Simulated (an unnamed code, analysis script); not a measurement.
# Spin spirals in Sr₂NiWO₆

Sr₂NiWO₆ (space group I4/m, No. 87), with a = 5.557 Å and c = 7.913 Å. In a spin spiral the moment turns by a fixed angle from cell to cell, set by the wavevector q: Γ is the ferromagnet. The energies were computed in the unnamed code with PBEsol+U (U = 6 eV on Ni d), for flat spirals of the Ni moments (1.69 μB at Γ), without spin–orbit coupling.

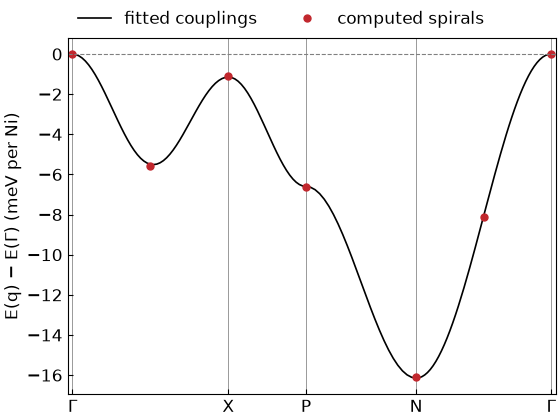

The lowest of the computed points lies at N, q = (0, 0.5, 0) in units of the primitive cell's reciprocal vectors, 16.1 meV per Ni below the ferromagnet. There the moments alternate between two opposite directions, so the crystal prefers an antiferromagnetic order on this path. The line is a Heisenberg model with three shells of couplings, fitted to all spirals that were run; it misses the points shown by 0.08 meV at most. Its strongest coupling is −1.36 meV, between Ni atoms 7.91 Å apart (each pair counted twice in the energy, positive for parallel). The measured Néel temperature is about 56 K (arXiv:2303.14370), though the pattern of that order isn't compared here.

Measured cost of this study's runs, whether or not they are used above (unnamed code, SCF, from a saved state, PBEsol+U, spin spiral, Sr2NiWO6, 10 atoms, k-mesh 8×8×8, cutoff 420 eV): 6 runs, 8 to 15 min each, on 4 threads of Arm Neoverse V2, shared host.

Each time is that of one step. Some steps read the files of earlier runs, which need not all be listed here.
